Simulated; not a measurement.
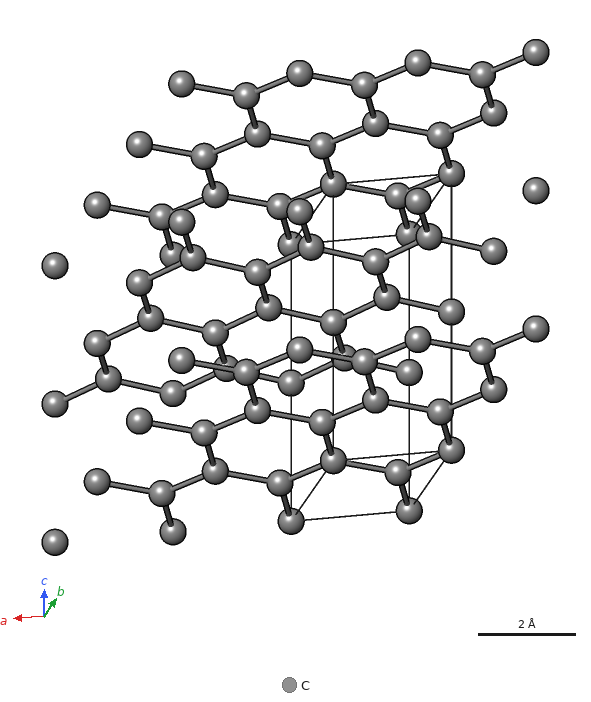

Fig. 1: The input geometry (ball-and-stick view of the cell of the calculation, repeated 3 × 3 × 1, seen at an oblique angle). Near neighbours in the crystal (not all of them lie inside the picture): C has 3 C at 1.43 Å.

## Run report: C, single-point calculation

The run: single-point calculation of C (P6₃mc, 4 atoms in the cell). Method and program: DFT PBE, spin-orbit coupling, plane waves, PAW; levels and slopes on a dense k mesh at the converged density.

The structure derives from an entry of the Crystallography Open Database. Figures and captions count atoms from 1; the log counts them from 0 in places.

What the program printed
```
Engine: dft, aarch64-unknown-linux-gnu
Pseudopotentials: kind: paw_fr
Pseudopotential: C, paw_fr, valence charge 4, recommended cutoff 420 eV (normal), C.paw#standard-fr
Functional definition: PBE
  parameter kappa = 0.804
  parameter beta = 0.06672455060314922
  exchange = pbe_x(kappa = kappa, mu = beta*pi^2/3)
  correlation = pbe_c(beta = beta)
non-collinear run that drives no moment, with spin-orbit: no starting moment large enough to seed its density (crystal.atoms[].spin), no starting occupations that ask for one, no magnetisation constraint and no magnetic field, so the semilocal B_xc is pinned to zero
Crystal: 4 atoms, lattice volume = 35.875 Å³
Basis set: ecut = 420 eV, 665 PW (Γ), exchange–correlation on 36×36×96 points (8 copies of the dense FFT grid, shifted against one another)
Bands: 24, of which v1, the nominal top of the filled ones, is band 16 counted from 1 (15 counted from 0)
Symmetry: 12 space group operations + 12 with time reversal
Magnetic group: BNS 186.204 (UNI 1434), of the structure as read, at distance tolerance 3.3e-5 Å
k-points: 148 of 1944 (time reversal used)
Projection manifold: j_resolved (fully-relativistic pseudo-atomic orbitals)
Non-local potential: C, projectors of the file, l = 0: 2, l = 1: 4, l = 2: 2
PAW form: soft (Blöchl's): semilocal exchange-correlation on the pseudo side does not see the compensation charge
PAW one-centre angular grid: C, 110 points (default); XC on 64 Gauss nodes
Initial density: superposition of atomic densities (chi_scale 0.1, normalization cell)
Initial wavefunctions: pseudopotential atomic-orbital guess
Functional: x = pbe(κ = 0.804, μ = 0.2195149727645171), c = pbe(β = 0.06672455060314922)
SCF iter   1: F=—  HF=-1005.712940 eV  |F-HF|=—  |Δ(HF+E_count)|=         —  Δρ=1.28e-1  dr2=5.10e0  dr2_m=0.00e0 (ungated)  ethr=3.10e-3  |M|=0.00e0 ∫|m|=0.00e0 μB  |m|>n=0.0e0 m-floor=0.0e0 τ_xc=0.0e0  β_m=0.30  ⟨swp⟩=9.7  Hψ=24863  notcnv=0
preconditioner: auto → none  [metal: Δε(μ)=0.006 eV  Ē_g=16.260 eV  σ=0.050 eV  W_gap=0.07  n_scr=4 (ndim 8)  ℏωp=24.8 eV  f_vac=0.000  D(μ)=0.32/eV (n_scr^D=2)  sad-step TF]
SCF iter   2: F=—  HF=-1004.947325 eV  |F-HF|=—  |Δ(HF+E_count)|=   7.66e-1  Δρ=9.51e-2  dr2=3.06e0  dr2_m=0.00e0 (ungated)  ethr=3.10e-3  |M|=0.00e0 ∫|m|=0.00e0 μB  |m|>n=0.0e0 m-floor=0.0e0 τ_xc=0.0e0  β_m=0.65  ⟨swp⟩=2.8  Hψ=7293  notcnv=0  defer=531
SCF iter   3: F=—  HF=-1003.683818 eV  |F-HF|=—  |Δ(HF+E_count)|=    1.26e0  Δρ=1.01e-2  dr2=1.73e-2  dr2_m=0.00e0 (ungated)  ethr=3.10e-3  |M|=0.00e0 ∫|m|=0.00e0 μB  |m|>n=0.0e0 m-floor=0.0e0 τ_xc=0.0e0  β_m=0.76  ⟨swp⟩=3.4  Hψ=7532  notcnv=0  defer=523
SCF iter   4: F=—  HF=-1003.703409 eV  |F-HF|=—  |Δ(HF+E_count)|=   1.96e-2  Δρ=1.51e-3  dr2=6.57e-4  dr2_m=0.00e0 (ungated)  ethr=1.08e-4  |M|=0.00e0 ∫|m|=0.00e0 μB  |m|>n=0.0e0 m-floor=0.0e0 τ_xc=0.0e0  β_m=0.85  ⟨swp⟩=2.6  Hψ=7123  notcnv=0  defer=516
SCF iter   5: F=—  HF=-1003.704058 eV  |F-HF|=—  |Δ(HF+E_count)|=   6.49e-4  Δρ=1.68e-3  dr2=8.86e-4  dr2_m=0.00e0 (ungated)  ethr=4.11e-6  |M|=0.00e0 ∫|m|=0.00e0 μB  |m|>n=0.0e0 m-floor=0.0e0 τ_xc=0.0e0  β_m=0.85  ⟨swp⟩=2.0  Hψ=5547  notcnv=0  defer=516
SCF iter   6: F=—  HF=-1003.703836 eV  |F-HF|=—  |Δ(HF+E_count)|=   2.22e-4  Δρ=1.07e-4  dr2=3.58e-6  dr2_m=0.00e0 (ungated)  ethr=4.11e-6  |M|=0.00e0 ∫|m|=0.00e0 μB  |m|>n=0.0e0 m-floor=0.0e0 τ_xc=0.0e0  β_m=0.87  ⟨swp⟩=2.0  Hψ=5087  notcnv=0  defer=516
SCF iter   7: F=—  HF=-1003.703839 eV  |F-HF|=—  |Δ(HF+E_count)|=   2.29e-6  Δρ=1.98e-5  dr2=9.68e-8  dr2_m=0.00e0 (ungated)  ethr=2.24e-8  |M|=0.00e0 ∫|m|=0.00e0 μB  |m|>n=0.0e0 m-floor=0.0e0 τ_xc=0.0e0  β_m=0.88  ⟨swp⟩=2.0  Hψ=5413  notcnv=0  defer=516
SCF iter   8: F=—  HF=-1003.703839 eV  |F-HF|=—  |Δ(HF+E_count)|=   1.88e-7  Δρ=1.73e-6  dr2=1.20e-9  dr2_m=0.00e0 (ungated)  ethr=6.05e-10  |M|=0.00e0 ∫|m|=0.00e0 μB  |m|>n=0.0e0 m-floor=0.0e0 τ_xc=0.0e0  β_m=0.84  ⟨swp⟩=2.0  Hψ=5346  notcnv=0  defer=516
SCF iter   9: F=—  HF=-1003.703839 eV  |F-HF|=—  |Δ(HF+E_count)|=  1.66e-10  Δρ=5.96e-7  dr2=1.42e-10  dr2_m=0.00e0 (ungated)  ethr=7.48e-12  |M|=0.00e0 ∫|m|=0.00e0 μB  |m|>n=0.0e0 m-floor=0.0e0 τ_xc=0.0e0  β_m=0.77  ⟨swp⟩=2.3  Hψ=5366  notcnv=0  defer=516
SCF iter  10: F=-1003.703839 eV  HF=-1003.703839 eV  |F-HF|=7.96e-13  |Δ(HF+E_count)|=  2.86e-11  Δρ=1.07e-7  dr2=2.69e-12  dr2_m=0.00e0 (ungated)  ethr=1.00e-12  |M|=0.00e0 ∫|m|=0.00e0 μB  |m|>n=0.0e0 m-floor=0.0e0 τ_xc=0.0e0  ⟨swp⟩=12.0  Hψ=24598  notcnv=0
SCF 1 converged in 10 iterations: F = -1003.703839 eV  dr2 = 2.69e-12
  greatest PAW one-centre occupation: 0.671 electrons in one spin orbital (limit 2), on the C atom at site 1 (counted from 0), in its partial waves of l = 0
```

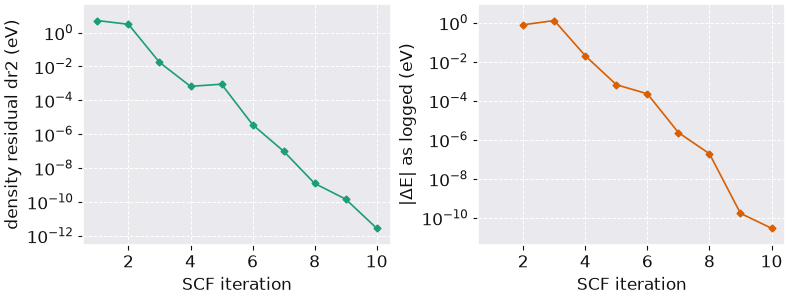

Fig. 2: Convergence of the self-consistent field: density residual dr2 and size of the energy change against the SCF iteration. The residual falls almost steadily, with no more than small rises.

```
NSCF: frozen V_eff on 546 k-points
SCF converged after 10 iterations
Magnetization: |M| = 0.0000 μB,  M = (+0.0000, +0.0000, +0.0000) μB
Absolute magnetization: 0.0000 μB (∫|m|)
  site 0: m = (+0.0000, +0.0000, +0.0000) μB, |m| = 0.0000 μB  (R = 0.59 Å)
  site 1: m = (+0.0000, +0.0000, +0.0000) μB, |m| = 0.0000 μB  (R = 0.59 Å)
  site 2: m = (+0.0000, +0.0000, +0.0000) μB, |m| = 0.0000 μB  (R = 0.59 Å)
  site 3: m = (+0.0000, +0.0000, +0.0000) μB, |m| = 0.0000 μB  (R = 0.59 Å)
Free energy (F): -1003.703839 eV
Harris-Foulkes:  -1003.703839 eV  (|F-HF|=7.96e-13)
Internal energy: -1003.703448 eV  (E = F + TS)
E sigma→0 (E₀):  -1003.703643 eV
Entropy (-TS):   -0.000391 eV (-0.098 meV/atom)
Fermi energy:    6.798443 eV
--- Per-component energies (eV) ---
  E_band       = -36.703294
  E_kinetic    = 362.957958
  E_local      = -621.314662  (includes V_loc(G=0)·N_el)
  E_nonlocal   = 109.043422
  E_hartree    = 188.636892
  E_xc         = -191.856185
  E_vxc        = -237.541219  (∫ρ·V_xc dr)
  E_paw        = -397.303899  (= ΣΔE_a)
  E_vpaw       = -27.122571  (= ΣTr[D̂ρ^β])
  E_aug_tail   = 0.000029  (compensation charges beyond the density's cutoff)
  E_ewald      = -453.867003
  E_smearing   = -0.000391  (= −TS)
  E_closure    = 0.000000  (closes the sum)
  Σ components = -1003.703839   (vs F -1003.703839, Δ=0.00e0)
--- Forces (eV/Å), atoms counted from 1 ---
  atom   1  C     -0.00000000    -0.00000000     0.56936632
  atom   2  C      0.00000000     0.00000000     0.56936632
  atom   3  C      0.00000000     0.00000000    -0.56936689
  atom   4  C      0.00000000    -0.00000000    -0.56936689
  max |Σ_I F_I| component: 1.14e-6 eV/Å
--- Stress (GPa, compression-positive) ---
       -2.059712       0.000000       0.000000
        0.000000      -2.059712       0.000000
        0.000000       0.000000       2.899588
  P = ⅓ Tr σ = -0.4066 GPa (-4.066 kbar)
--- Band table (eV; the first three rows and the last of 148) ---
  k-point 0: bands = ["-12.7847", "-12.7847", "-12.5099", "-12.5099", "-1.6224", "-1.6224", "0.2361", "0.2361", "3.7871", "3.7871", "3.7960", "3.7960", "3.8030", "3.8030", "3.8119", "3.8119", "10.9941", "10.9941", "15.1037", "15.1037", "15.1103", "15.1103", "15.1491", "15.1491"]
  k-point 1: bands = ["-12.7673", "-12.7673", "-12.5294", "-12.5294", "-1.5170", "-1.5170", "0.0836", "0.0836", "3.7882", "3.7882", "3.7971", "3.7971", "3.8018", "3.8018", "3.8107", "3.8107", "11.3200", "11.3200", "15.1068", "15.1068", "15.1134", "15.1134", "15.1456", "15.1456"]
  k-point 2: bands = ["-12.7191", "-12.7191", "-12.5819", "-12.5819", "-1.2187", "-1.2187", "-0.3036", "-0.3036", "3.7913", "3.7913", "3.7989", "3.7989", "3.8002", "3.8002", "3.8078", "3.8078", "12.2241", "12.2241", "15.0486", "15.0486", "15.1141", "15.1141", "15.1206", "15.1206"]
  k-point 147: bands = ["-5.7567", "-5.7567", "-5.7546", "-5.7546", "-5.7509", "-5.7509", "-5.7488", "-5.7488", "-3.6905", "-3.6905", "-3.6905", "-3.6905", "6.7957", "6.7957", "6.7958", "6.7958", "6.8135", "6.8135", "6.8137", "6.8137", "16.9666", "16.9666", "16.9673", "16.9673"]
--- Fermi surface from the table of eigenstates, both spin states counted (twice the sheets' area in a run without spin) ---
  How far the three rows differ hints at the mesh's error and does not bound it.
  reading                E - E_F (eV)   area (Å⁻²)  resistivity times mean free path along x, y, z (Ω·m²), under one mean free path over the surface
  by tetrahedra               -0.0018        0.043  4.7983e-13  4.7983e-13  2.6581e-10
  by the states' slopes       -0.0015        0.295  1.2639e-13  1.2639e-13  7.6259e-14
  on every second point  not read: on its mesh, or on one of the eight of every second point, the electrons fill whole bands (an insulator's do; a metal wants a denser output.eigenstates.nscf_kmesh)
```

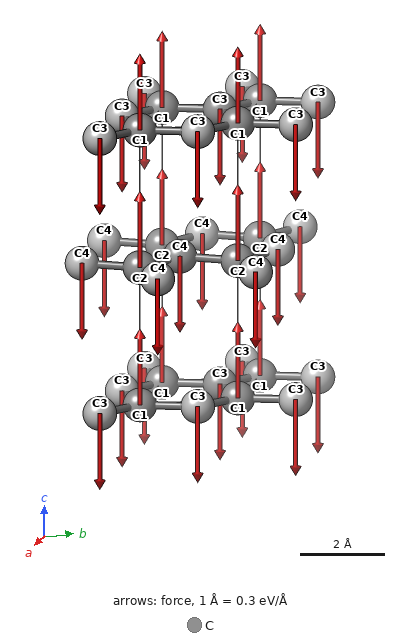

Fig. 3: Forces on the atoms as red arrows (ball-and-stick view of the cell of the calculation, seen slightly off an axis; neighbours outside the cell are drawn fainter; atoms are numbered from 1 in the order of the input). The largest act on all 4 C atoms (0.57 eV/Å). The geometry is not a stationary point of this energy.

This output came from the following input.

The input
```yaml
crystal:
  lattice:
    - [2.47, 0.0, 0.0]
    - [-1.235, 2.13908275, 0.0]
    - [0.0, 0.0, 6.79]
  atoms:
    - { symbol: C, position: [0.0, 0.0, 0.0] }
    - { symbol: C, position: [0.0, 0.0, 0.5] }
    - { symbol: C, position: [0.33333333, 0.66666667, 0.005] }
    - { symbol: C, position: [0.66666667, 0.33333333, 0.505] }
basis:
  ecutwfc: 420
kpoints:
  mp_grid: { grid: [18, 18, 6] }
hamiltonian:
  xc: pbe
scf:
  occupations: { method: gaussian, width: 0.05 }
output:
  forces: true
  eigenvalues: true
  eigenstates:
    nscf_kmesh: { grid: [30, 30, 10] }
    top_band: c12
    de_dk: true
    localisation: false
  stress: true
checkpoint:
  write: ck
  compress: false
  write_wavefunctions: false
  write_every: 100000
magnetization:
  noncollinear: true
  spin_orbit: true
```

Launched with:
```bash
dft run input.yaml --threads 1 --pin off --max-ram 3072MiB --backend cpu --events-out ev --progress --plain --runs-dir out
```

Summary

```json
{"quantity": "outcome", "value": "converged"}
{"quantity": "space group (tolerance 0.01 Å)", "value": "P6₃mc (186)"}
{"quantity": "electrons treated", "value": "16"}
{"quantity": "free energy", "value": "−1003.7038 eV"}
{"quantity": "Fermi energy", "value": "6.798 eV"}
{"quantity": "net moment of the cell", "value": "0.00 μB"}
{"quantity": "integrated absolute moment", "value": "0.00 μB"}
{"quantity": "pressure", "value": "−0.41 GPa"}
{"quantity": "largest force (length of the vector)", "value": "0.569 eV/Å"}
{"quantity": "hardware", "value": "1 thread of Arm Neoverse N1, 54 GiB of memory available, shared host"}
{"quantity": "wall time", "value": "4.7 min"}
{"quantity": "peak memory", "value": "0.64 GiB"}
```
